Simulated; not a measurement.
# Run report: Ba₂PdO₃, single-point calculation (part 1 of 2)

- system: Ba₂PdO₃ (6 atoms in the cell)
- method: DFT PBE, spin-orbit coupling, plane waves, PAW

The structure derives from an entry of the Crystallography Open Database. It belongs to a series of runs on one base structure; here: spin-orbit coupling, direction held. Figures and captions count atoms from 1; the log counts them from 0 in places.

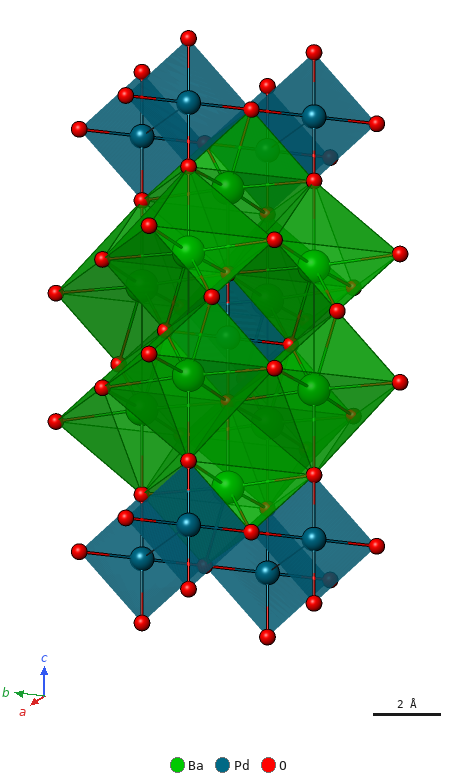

Fig. 1: The structure (polyhedral view of the cell 2 times as large as that of the calculation, set on its symmetry axes, seen at an oblique angle; polyhedra are completed across the faces of the cell).

**Key numbers**

- outcome: converged
- space group (tolerance 0.01 Å): Immm (71)
- electrons treated: 56
- free energy: −20590.1966 eV
- Fermi energy: 11.053 eV
- gap on the k-point mesh: 0.07 eV
- net moment of the cell: 0.00 μB
- integrated absolute moment: 0.00 μB
- pressure: 3.12 GPa
- largest force (length of the vector): 0.659 eV/Å
- hardware: 4 threads of Intel Xeon @ 2.50GHz (Skylake/Cascade Lake), 189 GiB of memory available, shared host
- wall time: 5.5 min (CPU time 22 min)
- peak memory: 2.2 GiB

**Remarks**

Notes on the run: some starting moments were not kept; the SCF threshold is looser than advised for the printed stress.

**The input**
```yaml
crystal:
  lattice:
    - [-1.9181001, 2.04000011, 6.66750036]
    - [1.9181001, -2.04000011, 6.66750036]
    - [1.9181001, 2.04000011, -6.66750036]
  atoms:
    - { symbol: Ba, position: [0.6461, 0.6461, 0.0] }
    - { symbol: Ba, position: [0.3539, 0.3539, 0.0] }
    - { symbol: Pd, position: [0.0, 0.0, 0.0], spin: 2.0, spin_axis: [0.57735, 0.57735, 0.57735] }
    - { symbol: O, position: [0.5, 0.0, 0.5] }
    - { symbol: O, position: [0.8481, 0.8481, 0.0] }
    - { symbol: O, position: [0.1519, 0.1519, 0.0] }
basis:
  ecutwfc: 420
  ecutrho_ratio: 4
kpoints:
  mp_grid: { grid: [7, 7, 7] }
hamiltonian:
  xc: pbe
scf:
  occupations: { method: gaussian, width: 0.05 }
  lower_state_search: "off"
  max_iter: 150
output:
  forces: true
  stress: true
  eigenvalues: true
  populations: true
  hubbard: { sites: [{ site: 2, l: d }] }
magnetization:
  noncollinear: true
  spin_orbit: true
  spin_locking: { lock_directions: true }
```

Run as:
```bash
dft run input.yaml --threads 4 --pin off --max-ram 6144MiB --backend cpu --events-out ev --progress --plain --runs-dir out
```

**Log**
```
Warning: output.stress: scf.convergence.dr2_threshold = 1e-7 eV (the SCF's general default) is looser than the 6e-10 eV advised for a printed stress (1e-10 eV for each atom of the cell: 6). What an SCF threshold leaves in a stress goes as its square root, and in the free energy as the threshold itself, and one threshold admits the most on a small cell: of the crystals measured, under no hybrid functional and no lock of the moments, on runs that ended without the residual-converged pass, on stresses that held no estimate of that error, the worst erred by over 100 MPa in a component at 1e-7 eV an atom and by under 5 at 1e-10. Set scf.convergence.dr2_threshold to 6e-10 eV or tighter. The threshold is an SCF's pass mark: one that does not reach it within its budget of iterations ends unconverged, or closes short of it on a stop that the run arms, and scf.convergence.dr2_threshold's page says what that costs each kind of run
Warning: output.stress: the lock of the moments that magnetization.spin_locking holds to the close lets an SCF meet its threshold on dr2 anywhere within the lock's freeze window, and the stress can move with the moments there: no threshold on dr2 bounds that. The window is the square root of the freeze energy over magnetization.spin_locking.lambda. Set magnetization.spin_locking.freeze_energy_tol to 1e-7 of magnetization.spin_locking.lambda or tighter (1e-7 eV at magnetization.spin_locking.lambda's default), and hold the SCF's own gates tight with it: the threshold on dr2 and, on a non-collinear run, whose gate on the magnetisation can be let go, scf.convergence.magnetization_residual_energy_tol, under 2e-7 eV over the cell's volume in cubic angstroms (a run under these bars is not thereby shown to hold its stress)
basis.fft_grid_basis auto: the FFT boxes are laid along the combinations [[1, 0, 1], [0, 1, 1], [0, 0, 1]] of the cell's own vectors, 4.080, 3.836 and 7.232 Å long. The dense box has 30×27×50 points. Along the cell's own vectors, as sized, it would have 50×50×50, 3.09 times as many. basis.fft_grid_basis: typed keeps the cell's own vectors: state it where this run's energies or levels are differenced outside the engine with another run's, or held beside a run that keeps those vectors.
Engine: dft, x86_64-unknown-linux-gnu
Pseudopotentials: kind: paw_fr
Pseudopotential: Ba, paw_fr, valence charge 10, recommended cutoff 420 eV (normal), Ba.paw#standard-fr
Pseudopotential: Pd, paw_fr, valence charge 18, recommended cutoff 420 eV (normal), Pd.paw#standard-fr
Pseudopotential: O, paw_fr, valence charge 6, recommended cutoff 420 eV (normal), O.paw#standard-fr
Functional definition: PBE
  parameter kappa = 0.804
  parameter beta = 0.06672455060314922
  exchange = pbe_x(kappa = kappa, mu = beta*pi^2/3)
  correlation = pbe_c(beta = beta)
Crystal: 6 atoms, lattice volume = 104.358 Å³
Basis set: ecut = 420 eV, 2043 PW (Γ), FFT grids on a1+a3, a2+a3, a3, exchange–correlation on 60×54×100 points (8 copies of the dense FFT grid, shifted against one another)
Bands: 68, of which v1, the nominal top of the filled ones, is band 56 counted from 1 (55 counted from 0)
Symmetry: 2 space group operations
Magnetic group: BNS 2.4 (UNI 4), of the structure as read, at distance tolerance 4.7e-5 Å
k-points: 172 of 343
Projection manifold: j_resolved (fully-relativistic pseudo-atomic orbitals)
Non-local potential: Ba, projectors of the file, l = 0: 3, l = 1: 4, l = 2: 4, l = 3: 4
Non-local potential: Pd, projectors of the file, l = 0: 2, l = 1: 4, l = 2: 4, l = 3: 2
Non-local potential: O, projectors of the file, l = 0: 2, l = 1: 4, l = 2: 2
PAW form: soft (Blöchl's): semilocal exchange-correlation on the pseudo side does not see the compensation charge
PAW one-centre angular grid: Ba, 194 points (default); XC on 64 Gauss nodes
PAW one-centre angular grid: Pd, 590 points (default); XC on 64 Gauss nodes
PAW one-centre angular grid: O, 110 points (default); XC on 64 Gauss nodes
Initial density: superposition of atomic densities (chi_scale 0.1, normalization cell, long waves kept (reshape's long-wave potential 0.16 eV rms))
Starting moments: Σ|m| = 2 μB on 1 of 6 sites
Initial wavefunctions: pseudopotential atomic-orbital guess
Functional: x = pbe(κ = 0.804, μ = 0.2195149727645171), c = pbe(β = 0.06672455060314922)
SCF iter   1: F=-20259.262944 eV  HF=-20614.805211 eV  |F-HF|=3.56e2  |Δ(HF+E_count)|=         —  Δρ=3.60e-1  dr2=3.75e2  dr2_m=1.48e0  ethr=3.10e-3  |M|=8.36e-1 ∫|m|=9.83e-1 μB  |m|>n=0.0e0 m-floor=0.0e0 τ_xc=1.7e-3 mc-row=0.0e0  β_m=0.30  ⟨swp⟩=12.6  Hψ=74212  notcnv=0  defer=4
preconditioner: auto → Kerker (q_TF=auto, 2.459 Å⁻¹)  [metal: Δε(μ)=0.000 eV  Ē_g=11.169 eV  σ=0.050 eV  W_gap=0.00  n_scr=32 (ndim 8)  ℏωp=24.1 eV  f_vac=0.000  D(μ)=5.52/eV (n_scr^D=52)]
spin=Noncollinear: Kerker preconditioning applied to the charge; magnetization (m_x, m_y, m_z) channels mix plain (no charge-response kernel on spin).
SCF iter   2: F=-20584.907291 eV  HF=-20592.114763 eV  |F-HF|=7.21e0  |Δ(HF+E_count)|=    2.27e1  Δρ=1.06e-1  dr2=9.56e0  dr2_m=1.14e0  ethr=3.10e-3  |M|=2.63e-1 ∫|m|=3.97e-1 μB  |m|>n=0.0e0 m-floor=0.0e0 τ_xc=2.0e-4 mc-row=0.0e0  β_m=0.29  ⟨swp⟩=8.2  Hψ=54799  notcnv=0  defer=723
SCF iter   3: F=-20588.700090 eV  HF=-20590.924959 eV  |F-HF|=2.22e0  |Δ(HF+E_count)|=    1.19e0  Δρ=5.95e-2  dr2=3.42e0  dr2_m=7.02e-1  ethr=3.10e-3  |M|=1.52e-1 ∫|m|=3.28e-1 μB  |m|>n=0.0e0 m-floor=0.0e0 τ_xc=3.0e-4 mc-row=0.0e0  β_m=0.51  ⟨swp⟩=2.8  Hψ=25196  notcnv=0  defer=1036
SCF iter   4: F=-20589.160939 eV  HF=-20590.560656 eV  |F-HF|=1.40e0  |Δ(HF+E_count)|=   3.64e-1  Δρ=2.51e-2  dr2=1.63e0  dr2_m=1.05e-1  ethr=3.10e-3  |M|=5.50e-2 ∫|m|=1.60e-1 μB  |m|>n=0.0e0 m-floor=0.0e0 τ_xc=1.3e-4 mc-row=0.0e0  β_m=0.52  ⟨swp⟩=3.2  Hψ=24633  notcnv=0  defer=1049
SCF iter   5: F=-20589.691593 eV  HF=-20590.361243 eV  |F-HF|=6.70e-1  |Δ(HF+E_count)|=   1.99e-1  Δρ=1.46e-2  dr2=7.34e-1  dr2_m=2.87e-3  ethr=2.91e-3  |M|=2.47e-3 ∫|m|=4.59e-2 μB  |m|>n=0.0e0 m-floor=0.0e0 τ_xc=1.9e-5 mc-row=0.0e0  β_m=0.67  ⟨swp⟩=4.3  Hψ=18210  notcnv=0  defer=1044
SCF iter   6: F=-20589.980664 eV  HF=-20590.274168 eV  |F-HF|=2.94e-1  |Δ(HF+E_count)|=   8.71e-2  Δρ=9.69e-3  dr2=3.23e-1  dr2_m=1.87e-3  ethr=1.31e-3  |M|=3.74e-3 ∫|m|=3.44e-2 μB  |m|>n=0.0e0 m-floor=0.0e0 τ_xc=8.9e-6 mc-row=0.0e0  β_m=0.83  ⟨swp⟩=3.7  Hψ=17143  notcnv=0  defer=1028
SCF iter   7: F=-20590.137799 eV  HF=-20590.218585 eV  |F-HF|=8.08e-2  |Δ(HF+E_count)|=   5.56e-2  Δρ=5.77e-3  dr2=9.30e-2  dr2_m=2.16e-4  ethr=5.77e-4  |M|=1.54e-3 ∫|m|=1.26e-2 μB  |m|>n=0.0e0 m-floor=0.0e0 τ_xc=1.2e-6 mc-row=0.0e0  β_m=0.71  ⟨swp⟩=4.1  Hψ=22128  notcnv=0  defer=1032
SCF iter   8: F=-20590.169041 eV  HF=-20590.203776 eV  |F-HF|=3.47e-2  |Δ(HF+E_count)|=   1.48e-2  Δρ=3.29e-3  dr2=4.15e-2  dr2_m=6.61e-5  ethr=1.66e-4  |M|=1.22e-3 ∫|m|=7.40e-3 μB  |m|>n=0.0e0 m-floor=0.0e0 τ_xc=3.8e-7 mc-row=0.0e0  β_m=0.74  ⟨swp⟩=3.2  Hψ=15617  notcnv=0  defer=1030
SCF iter   9: F=-20590.190123 eV  HF=-20590.196823 eV  |F-HF|=6.70e-3  |Δ(HF+E_count)|=   6.95e-3  Δρ=1.78e-3  dr2=1.03e-2  dr2_m=3.53e-5  ethr=7.40e-5  |M|=1.28e-3 ∫|m|=4.69e-3 μB  |m|>n=0.0e0 m-floor=0.0e0 τ_xc=1.0e-7 mc-row=0.0e0  β_m=0.83  ⟨swp⟩=2.9  Hψ=12763  notcnv=0  defer=1030
SCF iter  10: F=-20590.196497 eV  HF=-20590.196304 eV  |F-HF|=1.94e-4  |Δ(HF+E_count)|=   5.19e-4  Δρ=3.67e-4  dr2=2.18e-4  dr2_m=6.18e-6  ethr=1.85e-5  |M|=7.25e-4 ∫|m|=1.61e-3 μB  |m|>n=0.0e0 m-floor=0.0e0 τ_xc=8.1e-9 mc-row=0.0e0  β_m=0.92  ⟨swp⟩=2.4  Hψ=19710  notcnv=0  defer=1030
SCF iter  11: F=-20590.196553 eV  HF=-20590.196566 eV  |F-HF|=1.31e-5  |Δ(HF+E_count)|=   2.62e-4  Δρ=1.35e-4  dr2=3.24e-5  dr2_m=4.07e-7  ethr=3.89e-7  |M|=1.41e-4 ∫|m|=4.91e-4 μB  |m|>n=0.0e0 m-floor=0.0e0 τ_xc=2.0e-9 mc-row=0.0e0  β_m=0.96  ⟨swp⟩=2.0  Hψ=20271  notcnv=0  defer=1030
SCF iter  12: F=-20590.196568 eV  HF=-20590.196569 eV  |F-HF|=1.06e-6  |Δ(HF+E_count)|=   3.33e-6  Δρ=6.09e-5  dr2=3.40e-6  dr2_m=1.63e-8  ethr=5.79e-8  |M|=2.58e-5 ∫|m|=7.96e-5 μB  |m|>n=0.0e0 m-floor=0.0e0 τ_xc=1.2e-10 mc-row=0.0e0  β_m=0.98  ⟨swp⟩=2.0  Hψ=19907  notcnv=0  defer=1032
SCF iter  13: F=-20590.196567 eV  HF=-20590.196570 eV  |F-HF|=2.83e-6  |Δ(HF+E_count)|=   6.64e-7  Δρ=6.01e-5  dr2=3.34e-6  dr2_m=1.75e-8  ethr=6.07e-9  |M|=2.88e-5 ∫|m|=5.80e-5 μB  |m|>n=0.0e0 m-floor=0.0e0 τ_xc=2.3e-11 mc-row=0.0e0  β_m=0.78  ⟨swp⟩=2.0  Hψ=19051  notcnv=0  defer=1032
SCF iter  14: F=-20590.196569 eV  HF=-20590.196569 eV  |F-HF|=4.51e-7  |Δ(HF+E_count)|=   5.49e-7  Δρ=2.25e-5  dr2=6.30e-7  dr2_m=5.94e-10  ethr=5.97e-9  |M|=4.12e-6 ∫|m|=1.81e-5 μB  |m|>n=0.0e0 m-floor=0.0e0 τ_xc=4.6e-12 mc-row=0.0e0  β_m=0.68  ⟨swp⟩=2.0  Hψ=18686  notcnv=0  defer=1032
iter 15 did not close the SCF: its close was put off for a magnetic moment that had not settled (scf_convergence_deferred on its scf_iter line)
SCF iter  15: F=-20590.196569 eV  HF=-20590.196569 eV  |F-HF|=1.19e-8  |Δ(HF+E_count)|=   5.62e-8  Δρ=4.92e-6  dr2=3.00e-8  dr2_m=3.68e-10  ethr=1.79e-10  |M|=1.56e-6 ∫|m|=1.29e-5 μB  |m|>n=0.0e0 m-floor=0.0e0 τ_xc=7.5e-13 mc-row=0.0e0  β_m=0.84  ⟨swp⟩=16.2  Hψ=74814  notcnv=0
SCF iter  16: F=-20590.196569 eV  HF=-20590.196569 eV  |F-HF|=1.57e-9  |Δ(HF+E_count)|=   1.98e-8  Δρ=2.47e-6  dr2=5.66e-9  dr2_m=3.22e-11  ethr=5.35e-11  |M|=1.13e-6 ∫|m|=3.78e-6 μB  |m|>n=0.0e0 m-floor=0.0e0 τ_xc=1.7e-13 mc-row=0.0e0  ⟨swp⟩=2.0  Hψ=33533  notcnv=0
WARN: the starting moments were not kept: the SCF closed with an absolute magnetisation of 3.7e-6 μB, where they sum to 2 μB in size (1 site). That is at most 0.1 of that sum. Measured as dr2_m measures the in/out step, that magnetisation stands 3.7e-12 eV from none, at or under the dr2_threshold of 1.0e-7 eV: it is no larger than a step whose dr2_m would equal this threshold. The system may hold no moment; this SCF shows only that its start led to no more than that. To try another start: raise the starting moments (crystal.atoms[].spin, magnetization.per_species, magnetization.initial_magnetization, or on a non-collinear deck that types none of these the spinor_matrix: blocks that start its atoms; where the total moment is fixed, keep their sum and leave initial_magnetization as it is; typed ones take the place of any that the run laid by itself, positive ones on a crystal's lanthanoids without a Hubbard term where scf.initial_density.shell_occupations: [] is typed) or, if the notice of its spin-set hold's release reads "site moments contracting" or "site moments show no strong build", lengthen the hold (scf.mixing.spin_hold: { on: { confirm: 4 } }). Each may lead to a state that holds a moment.
SCF 1 converged in 16 iterations: F = -20590.196569 eV  dr2 = 5.66e-9
  greatest PAW one-centre occupation: 0.999 electrons in one spin orbital (limit 2), on the Pd atom at site 2 (counted from 0), in its partial waves of l = 0
```
